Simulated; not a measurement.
Single-point calculation, with input and output: Ta16O39 (charge +2) (part 1 of 2)

- system: Ta16O39 (defect cell, 55 atoms in the cell, total charge +2)
- method: DFT PBE, scalar-relativistic, plane waves, PAW, spin-polarised

The structure derives from a Materials Project entry.

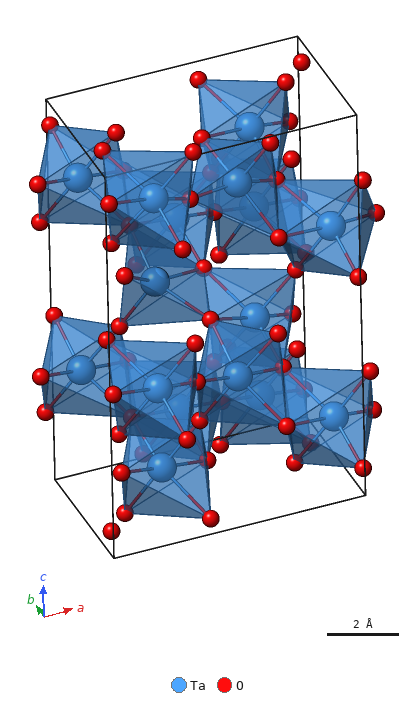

Figure 1. The input geometry (polyhedral view of the cell of the calculation, seen slightly off an axis; polyhedra are completed across the faces of the cell). An atom can appear more than once, as a periodic image.

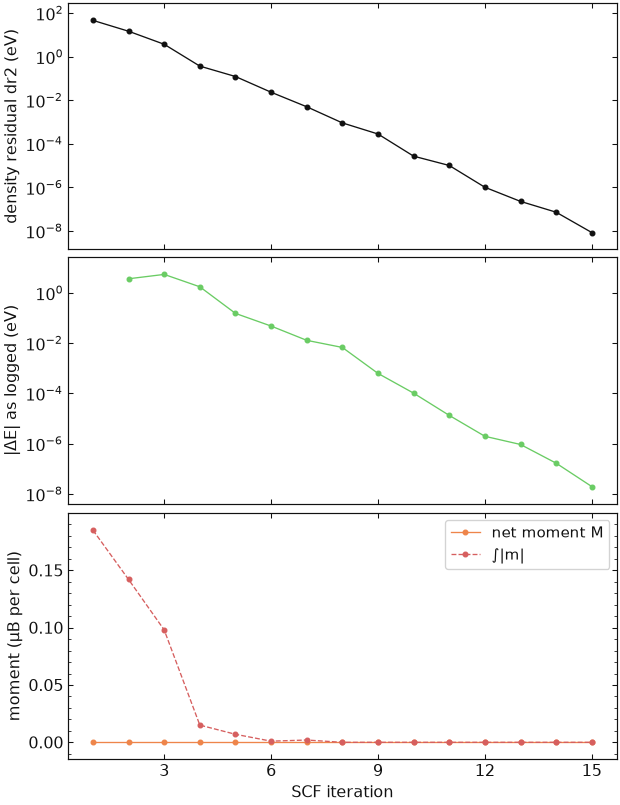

Figure 2. Convergence of the self-consistent field: density residual dr2, size of the energy change and magnetic moment against the SCF iteration. The residual falls at every step. The net moment stays at 0.0 μB per cell, and ∫|m| falls to zero.

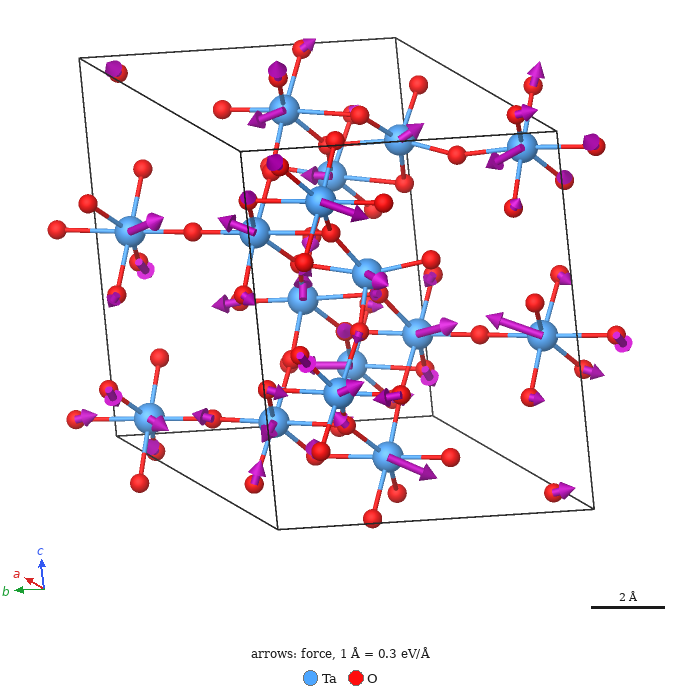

Figure 3. Forces on the atoms as pink arrows (ball-and-stick view of the cell of the calculation, seen at an oblique angle; bonded neighbours outside the cell are drawn too); the smallest are left out. The largest act on Ta14 (0.51 eV/Å); Ta16 (0.46 eV/Å); Ta8 (0.45 eV/Å); Ta2, Ta4 (0.43 eV/Å), among others. Atoms are counted from 1 in the order of the input and aren't labelled in the picture. 

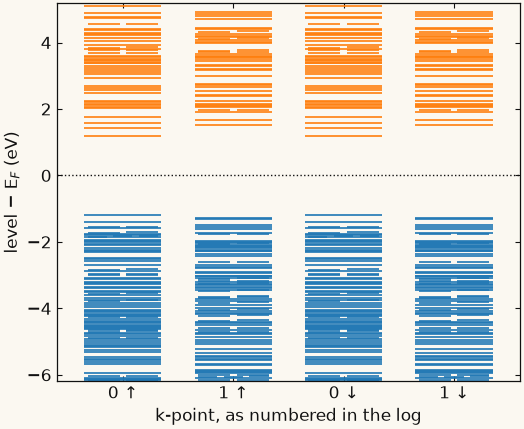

Figure 4. Kohn–Sham levels near the Fermi level (dotted) at the few k-points that the log prints; levels within 0.02 eV of each other stand side by side. Among these points the highest filled and lowest empty levels are 2.36 eV apart, which is the gap on the mesh.

The input and output of the run follow.

**Input**
```yaml
crystal:
  lattice:
    - [2.022466, -3.862716, 6.528959]
    - [-5.66035, 3.862716, 6.528959]
    - [-7.682816, -7.725432, 1.0e-06]
  atoms:
    - { symbol: Ta, position: [0.5722067172, 0.2226532155, 0.8474517226], spin: 0.2 }
    - { symbol: Ta, position: [0.0585303105, 0.7349379924, 0.8388335945] }
    - { symbol: Ta, position: [0.2999033559, 0.4957687135, 0.5752355254], spin: 0.2 }
    - { symbol: Ta, position: [0.8087054506, 0.9848481226, 0.5873510971] }
    - { symbol: Ta, position: [0.0545763978, 0.7396040344, 0.3332668582] }
    - { symbol: Ta, position: [0.5587220561, 0.2326191799, 0.3381162654] }
    - { symbol: Ta, position: [0.8137591749, 0.9798242099, 0.0916498945] }
    - { symbol: Ta, position: [0.3067741803, 0.4844653474, 0.0883083189] }
    - { symbol: Ta, position: [0.1947949625, 0.0198030178, 0.9104777873] }
    - { symbol: Ta, position: [0.6928010303, 0.5181239065, 0.9122505224] }
    - { symbol: Ta, position: [0.9486312316, 0.2685378199, 0.6615530403] }
    - { symbol: Ta, position: [0.4434952372, 0.7676295203, 0.6630177936] }
    - { symbol: Ta, position: [0.6955731165, 0.5167043703, 0.411545538] }
    - { symbol: Ta, position: [0.1924051629, 0.0161813891, 0.4122192226] }
    - { symbol: Ta, position: [0.4441217996, 0.7663890884, 0.1619408726] }
    - { symbol: Ta, position: [0.9420713856, 0.2661247614, 0.1623281471] }
    - { symbol: O, position: [0.9341838263, 0.8657906064, 0.7156036605] }
    - { symbol: O, position: [0.1784757283, 0.5965526233, 0.4573286618] }
    - { symbol: O, position: [0.6923283478, 0.1021139986, 0.4553022146] }
    - { symbol: O, position: [0.939504639, 0.8692579458, 0.2146919018] }
    - { symbol: O, position: [0.4349098596, 0.3649578386, 0.2152670261] }
    - { symbol: O, position: [0.6783056418, 0.0956794565, 0.9600970009] }
    - { symbol: O, position: [0.1855672311, 0.6102876092, 0.9621027144] }
    - { symbol: O, position: [0.0495940704, 0.1363518507, 0.7917432841] }
    - { symbol: O, position: [0.5635217879, 0.6393747339, 0.7881156581] }
    - { symbol: O, position: [0.8357682152, 0.4027572418, 0.5370481578] }
    - { symbol: O, position: [0.3149286391, 0.8847301673, 0.5367248169] }
    - { symbol: O, position: [0.5567772357, 0.6376246571, 0.2926021813] }
    - { symbol: O, position: [0.061110323, 0.1370107073, 0.2882664675] }
    - { symbol: O, position: [0.3289150732, 0.9029110367, 0.0338610906] }
    - { symbol: O, position: [0.8108051743, 0.388159059, 0.0373211456] }
    - { symbol: O, position: [0.4738090558, 0.3876408755, 0.9460222517], spin: 0.2 }
    - { symbol: O, position: [0.9880688288, 0.8875029656, 0.9568489307] }
    - { symbol: O, position: [0.2346023158, 0.6288723398, 0.7064470068], spin: 0.2 }
    - { symbol: O, position: [0.715785408, 0.1530057327, 0.693116278], spin: 0.2 }
    - { symbol: O, position: [0.9859138746, 0.8828130996, 0.4576850688] }
    - { symbol: O, position: [0.488527071, 0.3755459803, 0.4692686866], spin: 0.2 }
    - { symbol: O, position: [0.7263490027, 0.1408339021, 0.1982978684] }
    - { symbol: O, position: [0.22840287, 0.6434019524, 0.1999962422] }
    - { symbol: O, position: [0.2689486807, 0.8623588268, 0.7962055082] }
    - { symbol: O, position: [0.7596432163, 0.3613225757, 0.7944884515] }
    - { symbol: O, position: [0.0175482999, 0.1138192526, 0.5475961647] }
    - { symbol: O, position: [0.5168817066, 0.6019077152, 0.5530605493] }
    - { symbol: O, position: [0.7675905744, 0.360196021, 0.3000544357] }
    - { symbol: O, position: [0.2686072297, 0.8609231618, 0.2965079885] }
    - { symbol: O, position: [0.5166987362, 0.6117055691, 0.0458780135] }
    - { symbol: O, position: [0.0182958103, 0.1132467517, 0.0452205984] }
    - { symbol: O, position: [0.3667764242, 0.1454829627, 0.8538500939], spin: 0.2 }
    - { symbol: O, position: [0.8752757239, 0.6255213022, 0.8743522058] }
    - { symbol: O, position: [0.1501156638, 0.3631593983, 0.6425562666], spin: 0.2 }
    - { symbol: O, position: [0.625649846, 0.8753846227, 0.6259562557] }
    - { symbol: O, position: [0.870766834, 0.6324452107, 0.3681435553] }
    - { symbol: O, position: [0.3730832284, 0.1262271115, 0.37627792] }
    - { symbol: O, position: [0.6361189748, 0.866549075, 0.1284060728] }
    - { symbol: O, position: [0.1231288599, 0.3759906046, 0.1267944851] }
magnetization:
  spin_polarized: true
total_charge: 2
basis:
  ecutwfc: 420
  fft_grid_basis: typed
kpoints:
  mp_grid: { grid: [2, 1, 1] }
hamiltonian:
  xc: pbe
  pseudopotentials: { kind: paw }
scf:
  occupations: { method: gaussian, width: 0.05 }
output:
  forces: true
  stress: false
  eigenvalues: true
  bader: true
  write_density: true
  volumetric_format: npy
  populations: true
```

Launched with:
```bash
dft run input.yaml --threads 8 --pin off --max-ram 16384MiB --backend cpu --events-out ev --progress --plain --runs-dir out
```

**What the program printed**
```
Engine: dft, aarch64-unknown-linux-gnu
Pseudopotentials: kind: paw
Pseudopotential: Ta, paw, valence charge 13, recommended cutoff 420 eV (normal), Ta.paw
Pseudopotential: O, paw, valence charge 6, recommended cutoff 420 eV (normal), O.paw
Functional definition: PBE
  parameter kappa = 0.804
  parameter beta = 0.06672455060314922
  exchange = pbe_x(kappa = kappa, mu = beta*pi^2/3)
  correlation = pbe_c(beta = beta)
Crystal: 55 atoms, lattice volume = 775.028 Å³
Basis set: ecut = 420 eV, 15167 PW (Γ), exchange–correlation on 108×128×150 points (8 copies of the dense FFT grid, shifted against one another)
Bands: 276, of which v1, the nominal top of the filled ones, is band 220 counted from 1 (219 counted from 0)
Symmetry: 1 space group operations
Space group: P1 (ITA 1), of the structure as read, at distance tolerance 9.2e-5 Å
Magnetic group: BNS 1.1 (UNI 1), of the structure as read, at distance tolerance 9.2e-5 Å
k-points: 2
Non-local potential: Ta, projectors of the file, l = 0: 3, l = 1: 2, l = 2: 2, l = 3: 1
Non-local potential: O, projectors of the file, l = 0: 2, l = 1: 2, l = 2: 1
PAW form: soft (Blöchl's): semilocal exchange-correlation on the pseudo side does not see the compensation charge
PAW one-centre angular grid: Ta, 590 points (default); XC on 64 Gauss nodes
PAW one-centre angular grid: O, 110 points (default); XC on 64 Gauss nodes
Initial density: superposition of atomic densities (chi_scale 0.1, normalization cell, long waves kept (reshape's long-wave potential 0.11 eV rms))
Starting moments: Σ|m| = 1.6 μB on 8 of 55 sites
Initial wavefunctions: pseudopotential atomic-orbital guess
Functional: x = pbe(κ = 0.804, μ = 0.2195149727645171), c = pbe(β = 0.06672455060314922)
SCF iter   1: F=—  HF=-181118.607576 eV  |F-HF|=—  |Δ(HF+E_count)|=         —  Δρ=3.89e-2 (↑3.89e-2 ↓3.89e-2)  dr2=4.60e1  dr2_m=1.87e-1  M=0.000 μB ∫|m|=0.185 μB  β_m=0.30  ethr=3.10e-3  ⟨swp⟩=6.0  Hψ=4088  notcnv=0  defer=88
Mixer restart at iter 1: flushing history
preconditioner: auto → Resta (q_TF=auto, 2.483 Å⁻¹)  ε∞=5.0  [insulator: Δε(μ)=2.156 eV  Ē_g=11.715 eV  σ=0.050 eV  W_gap=1.00  n_scr=198 (ndim 8)  ℏωp=23.6 eV  f_vac=0.083  D(μ)=0.00/eV (n_scr^D=0)  ε∞_Penn≈5.0]
spin=Collinear: Resta preconditioning applied to the charge; magnetization (m = ρ↑ − ρ↓) channel mixes plain (no charge-response kernel on spin).
SCF iter   2: F=—  HF=-181114.978825 eV  |F-HF|=—  |Δ(HF+E_count)|=    3.63e0  Δρ=2.31e-2 (↑2.20e-2 ↓2.31e-2)  dr2=1.46e1  dr2_m=9.85e-2  M=0.000 μB ∫|m|=0.142 μB  β_m=0.44  ethr=3.10e-3  ⟨swp⟩=2.0  Hψ=1780  notcnv=0  defer=207
SCF iter   3: F=—  HF=-181120.385472 eV  |F-HF|=—  |Δ(HF+E_count)|=    5.41e0  Δρ=1.14e-2 (↑1.05e-2 ↓1.14e-2)  dr2=3.68e0  dr2_m=1.79e-2  M=0.000 μB ∫|m|=0.098 μB  β_m=0.64  ethr=3.10e-3  ⟨swp⟩=2.8  Hψ=1664  notcnv=0  defer=207
SCF iter   4: F=—  HF=-181122.121073 eV  |F-HF|=—  |Δ(HF+E_count)|=    1.74e0  Δρ=3.83e-3 (↑3.83e-3 ↓3.73e-3)  dr2=3.66e-1  dr2_m=1.08e-4  M=0.000 μB ∫|m|=0.015 μB  β_m=0.72  ethr=8.37e-4  ⟨swp⟩=2.2  Hψ=1880  notcnv=0  defer=206
SCF iter   5: F=—  HF=-181122.272673 eV  |F-HF|=—  |Δ(HF+E_count)|=   1.52e-1  Δρ=1.76e-3 (↑1.76e-3 ↓1.73e-3)  dr2=1.22e-1  dr2_m=1.61e-5  M=0.000 μB ∫|m|=0.007 μB  β_m=0.76  ethr=8.33e-5  ⟨swp⟩=2.0  Hψ=1702  notcnv=0  defer=206
SCF iter   6: F=—  HF=-181122.320370 eV  |F-HF|=—  |Δ(HF+E_count)|=   4.77e-2  Δρ=7.00e-4 (↑7.00e-4 ↓6.94e-4)  dr2=2.32e-2  dr2_m=1.98e-6  M=0.000 μB ∫|m|=0.001 μB  β_m=0.77  ethr=2.77e-5  ⟨swp⟩=2.0  Hψ=1646  notcnv=0  defer=206
SCF iter   7: F=—  HF=-181122.333315 eV  |F-HF|=—  |Δ(HF+E_count)|=   1.29e-2  Δρ=3.34e-4 (↑3.22e-4 ↓3.34e-4)  dr2=4.99e-3  dr2_m=1.35e-6  M=0.000 μB ∫|m|=0.002 μB  β_m=0.84  ethr=5.27e-6  ⟨swp⟩=2.0  Hψ=1674  notcnv=0  defer=206
SCF iter   8: F=—  HF=-181122.340031 eV  |F-HF|=—  |Δ(HF+E_count)|=   6.72e-3  Δρ=1.67e-4 (↑1.67e-4 ↓1.64e-4)  dr2=9.08e-4  dr2_m=1.15e-7  M=0.000 μB ∫|m|=0.000 μB  β_m=0.79  ethr=1.13e-6  ⟨swp⟩=2.0  Hψ=1709  notcnv=0  defer=206
SCF iter   9: F=—  HF=-181122.340653 eV  |F-HF|=—  |Δ(HF+E_count)|=   6.23e-4  Δρ=1.01e-4 (↑1.01e-4 ↓1.00e-4)  dr2=2.81e-4  dr2_m=1.91e-8  M=0.000 μB ∫|m|=0.000 μB  β_m=0.68  ethr=2.06e-7  ⟨swp⟩=2.0  Hψ=1654  notcnv=0  defer=206
SCF iter  10: F=—  HF=-181122.340755 eV  |F-HF|=—  |Δ(HF+E_count)|=   1.02e-4  Δρ=2.73e-5 (↑2.73e-5 ↓2.69e-5)  dr2=2.70e-5  dr2_m=6.56e-9  M=0.000 μB ∫|m|=0.000 μB  β_m=0.84  ethr=6.39e-8  ⟨swp⟩=2.0  Hψ=1642  notcnv=0  defer=206
SCF iter  11: F=—  HF=-181122.340769 eV  |F-HF|=—  |Δ(HF+E_count)|=   1.33e-5  Δρ=1.91e-5 (↑1.91e-5 ↓1.91e-5)  dr2=1.01e-5  dr2_m=1.28e-10  M=0.000 μB ∫|m|=0.000 μB  β_m=0.73  ethr=6.13e-9  ⟨swp⟩=2.0  Hψ=1920  notcnv=0  defer=206
SCF iter  12: F=—  HF=-181122.340771 eV  |F-HF|=—  |Δ(HF+E_count)|=   1.96e-6  Δρ=5.41e-6 (↑5.41e-6 ↓5.37e-6)  dr2=1.01e-6  dr2_m=1.03e-10  M=0.000 μB ∫|m|=0.000 μB  β_m=0.79  ethr=2.29e-9  ⟨swp⟩=2.0  Hψ=1704  notcnv=0  defer=206
SCF iter  13: F=—  HF=-181122.340771 eV  |F-HF|=—  |Δ(HF+E_count)|=   9.26e-7  Δρ=2.69e-6 (↑2.69e-6 ↓2.65e-6)  dr2=2.27e-7  dr2_m=1.24e-11  M=0.000 μB ∫|m|=0.000 μB  β_m=0.80  ethr=2.29e-10  ⟨swp⟩=2.0  Hψ=1638  notcnv=0  defer=206
SCF iter  14: F=—  HF=-181122.340772 eV  |F-HF|=—  |Δ(HF+E_count)|=   1.67e-7  Δρ=1.57e-6 (↑1.57e-6 ↓1.57e-6)  dr2=7.24e-8  dr2_m=1.05e-12  M=0.000 μB ∫|m|=0.000 μB  β_m=0.73  ethr=5.16e-11  ⟨swp⟩=2.0  Hψ=1728  notcnv=0  defer=206
SCF iter  15: F=-181122.340772 eV  HF=-181122.340772 eV  |F-HF|=4.37e-10  |Δ(HF+E_count)|=   1.96e-8  Δρ=4.78e-7 (↑4.73e-7 ↓4.78e-7)  dr2=8.46e-9  dr2_m=5.21e-13  M=0.000 μB ∫|m|=0.000 μB  ethr=1.65e-11  ⟨swp⟩=10.0  Hψ=4841  notcnv=0
SCF 1 converged in 15 iterations: F = -181122.340772 eV  dr2 = 8.46e-9
  greatest PAW one-centre occupation: 1.000 electrons in one spin orbital (limit 2), on the Ta atom at site 0 (counted from 0), in its partial waves of l = 0
WARN: the starting moments were not kept: the SCF closed with an absolute magnetisation of 1.3e-6 μB, where they sum to 1.6 μB in size (8 sites). That is at most 0.1 of that sum. Measured as dr2_m measures the in/out step, that magnetisation stands 1.1e-13 eV from none, at or under the dr2_threshold of 1.0e-7 eV: it is no larger than a step whose dr2_m would equal this threshold. The system may hold no moment; this SCF shows only that its start led to no more than that. To try another start: raise the starting moments (crystal.atoms[].spin, magnetization.per_species, magnetization.initial_magnetization, or on a non-collinear deck that types none of these the spinor_matrix: blocks that start its atoms; where the total moment is fixed, keep their sum and leave initial_magnetization as it is; typed ones take the place of any that the run laid by itself, positive ones on a crystal's lanthanoids without a Hubbard term where scf.initial_density.shell_occupations: [] is typed) or, if the notice of its spin-set hold's release reads "site moments contracting" or "site moments show no strong build", lengthen the hold (scf.mixing.spin_hold: { on: { confirm: 4 } }). Each may lead to a state that holds a moment. A second SCF, from the converged charge density, with the starting moments and any scf.initial_density.shell_occupations laid on it anew, would have followed, and was not run: the deck does not ask for one (magnetization.retry_lost_moments is false, the default). To let it run, set magnetization.retry_lost_moments: true and run the deck again, where that key's refused combinations let it; where memory then withholds it, that run's warning says so.
SCF converged after 15 iterations
Magnetization: 0.0000 μB (220.0000 up, 220.0000 down)
Absolute magnetization: 0.0000 μB (∫|ρ↑−ρ↓|, with the PAW one-centre terms)
Spin contamination: 0.0000 ħ² per cell (⟨S²⟩ above its minimum at these occupations)
Per-site moments (μB) at R_I (Å): [(-1.3778673757918544e-8, 0.7330377678798143), (-6.247760874073957e-9, 0.7882966730934695), (-1.4179902749403065e-8, 0.73285536017468), (-6.500476333739317e-9, 0.7880729748581583), (-2.4553368988880676e-9, 0.7691523223607648), (-6.640071850651153e-9, 0.7869871785995487), (-2.285111877161983e-9, 0.7701904436019387), (-5.430872520496142e-9, 0.7870464663057407), (-1.1667605719414289e-8, 0.794526000900328), (-3.3490704032859767e-9, 0.780981179078747), (-1.264973447554514e-8, 0.7911041004081993), (-5.311694825719207e-9, 0.7809870571829969), (-3.167312493317887e-9, 0.7848701630659606), (-1.797159065947157e-9, 0.7830163288862472), (-1.8122327263197082e-9, 0.7884992403719154), (-2.099345518434381e-9, 0.7835459109145734), (4.7609004234508046e-9, 0.7988852844615423), (-1.2080851221614292e-8, 0.73285536017468), (2.3146236292808143e-9, 0.7945155845779073), (1.2256559669510633e-8, 0.7691523223607648), (4.860899730915347e-9, 0.7996780673674485), (-1.4090076158996887e-8, 0.7330377678798143), (-2.3445928492806003e-9, 0.7939093714562612), (5.2787680644021245e-9, 0.7911041004081993), (5.786791634934588e-9, 0.794573862550299), (1.958512480857068e-9, 0.7926545451052207), (4.990291010524745e-9, 0.794743106651103), (2.546509480700945e-9, 0.794608205980979), (9.785612267877641e-10, 0.7971960357415048), (1.5024441109393409e-9, 0.794526000900328), (2.0689645390274563e-9, 0.794346775249115), (7.473566877350977e-8, 0.8069964588209505), (8.510392007340476e-9, 0.8185468247808066), (7.623585017088468e-8, 0.8086125444895907), (7.286994133987118e-8, 0.8111786944862763), (4.314099498351962e-9, 0.8133350141457645), (7.502555898852098e-8, 0.8103677508610003), (7.2693382353092805e-9, 0.8133593333141249), (7.965222171518241e-9, 0.8191415672315276), (1.081878861421137e-8, 0.8176708449336353), (-4.022303806209941e-9, 0.8313953726373264), (8.988245683755514e-9, 0.8134371608838891), (-5.796109985845184e-9, 0.8351104816134429), (8.848377176725773e-9, 0.8114540795565474), (8.122130429076353e-9, 0.8208845841011216), (8.083252059611586e-9, 0.819622688720788), (1.0086124590109208e-8, 0.818192918122019), (8.421605408404603e-8, 0.7831026747226643), (-1.4200371247889023e-11, 0.780981179078747), (8.032251634764698e-8, 0.7837661202916064), (4.762205641369605e-9, 0.7809870571829969), (-1.018637131023078e-9, 0.7838310636524713), (4.046452862473675e-9, 0.7830163288862472), (1.8896906138587375e-9, 0.7836274622436219), (-1.0814835497210735e-11, 0.7835459109145734)]
Free energy (F): -181122.340772 eV
Harris-Foulkes:  -181122.340772 eV  (|F-HF|=4.37e-10)
Internal energy: -181122.340772 eV  (E = F + TS)
E sigma→0 (E₀):  -181122.340772 eV
Fermi energy:    8.136647 eV
--- Per-component energies (eV) ---
  E_band       = -4442.244330
  E_kinetic    = 12596.686356
  E_local      = -35123.313170  (includes V_loc(G=0)·N_el)
  E_nonlocal   = 2097.842479
  E_hartree    = 13033.984926
  E_xc         = -6328.090366
  E_vxc        = -6875.240501  (∫ρ·V_xc dr)
  E_paw        = -140516.345615  (= ΣΔE_a)
  E_vpaw       = -3206.285792  (= ΣTr[D̂ρ^β])
  E_aug_tail   = 0.097191  (compensation charges beyond the density's cutoff)
  E_ewald      = -26883.202573
  E_smearing   = -0.000000  (= −TS)
  E_closure    = -0.000000  (closes the sum)
  E_deformation_potential = 30.311241  (in the stress; not in F)
  Σ components = -181122.340772   (vs F -181122.340772, Δ=0.00e0)
```

Timing: the run behind this (55 atoms in its input) took 1.8 min on 8 threads of Arm Neoverse V1, with a peak memory of 3.4 GiB. The host was shared, so the time is rough. The program was a development build.
